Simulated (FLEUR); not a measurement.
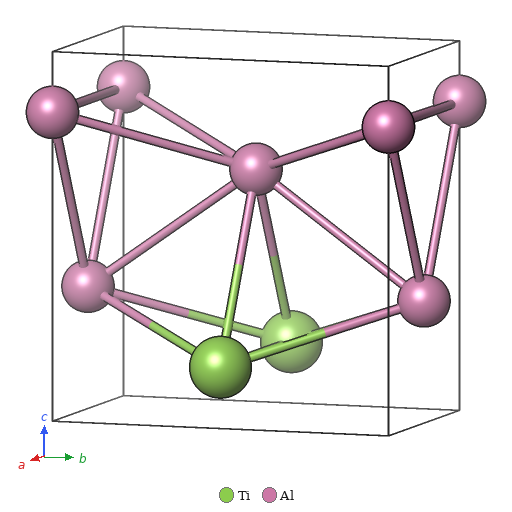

System: TiAl₃, space group Pmm2 (No. 25). The picture shows the conventional cell.

The given structure:
```
CELL_PARAMETERS angstrom
2.83968 0.00000 0.00000
0.00000 4.68126 0.00000
0.00000 0.00000 4.90074
ATOMIC_POSITIONS crystal
Ti 0.00000 0.50000 0.16592
Al 0.00000 0.00000 0.83590
Al 0.50000 0.00000 0.33091
Al 0.50000 0.50000 0.66727
```

How it was computed, with FLEUR MaX-R8.1 (later development tree): all-electron LAPW DFT, no spin polarisation; energies at scaled volumes of the given cell, shape and fractions fixed, counted from the fit's minimum, third-order Birch-Murnaghan fit. Level: LDA.

- k mesh: 9×6×6
- occupations: Fermi–Dirac
- smearing width: 0.05 eV
- potentials: all electron
- program settings: basis FLAPW, kmax 4.1 1/bohr

Predict the energy against volume. The volume takes the values 15.31, 15.64, 16.29, 16.94, 17.26 Å³/atom.

A third-order Birch–Murnaghan fit gives V0 = 15.46 Å³/atom, B0 = 109 GPa and B′ = 4.2. The energy rises from 0.47 meV/atom at volume 15.31 Å³/atom to 59.60 meV/atom at 17.26 Å³/atom.

```
volume (Å³/atom)  energy (meV/atom)
           15.31               0.47
           15.64               0.70
           16.29              13.94
           16.94              41.42
           17.26              59.60
```

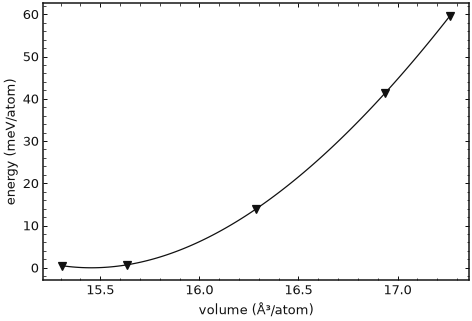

Caveats: shape and atomic fractions are frozen while scaling, which makes layered, chain and framework solids too stiff.
